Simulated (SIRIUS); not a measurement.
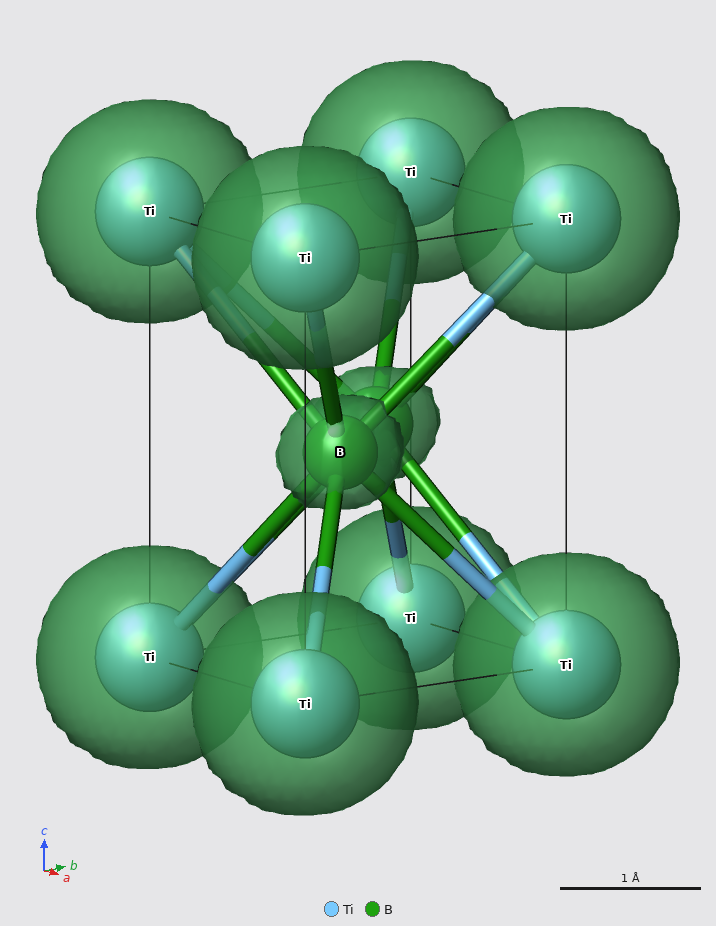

Figure. TiB$_{2}$. Isosurface of the electron density at 1 e/Å³ (green), seen slightly off an axis. Sticks mark near contacts.

Space group P6/mmm; spin-polarised.

All numbers below come from SIRIUS Kohn-Sham DFT of a periodic cell, LDA-PZ, all-electron FP-LAPW (SIRIUS 7.12.0).

How is the density connected at this value?

At this value the density breaks into separate islands. It bridges none of the near contacts. It is pinched off along the shortest B–B (1.75 Å) and Ti–B (2.38 Å) contacts. On the grid the lowest density along these lines, outside the cores, is 0.81 e/Å³ (B–B, 1.75 Å) and 0.33 e/Å³ (Ti–B, 2.38 Å).

Run time: a run of the LDA-PZ band structure behind this (3 atoms in its input) took 3.6 min (wall time) on one thread of Intel Xeon at 2.5 GHz (Skylake/Cascade Lake). The host was shared with other jobs, which can slow a run.
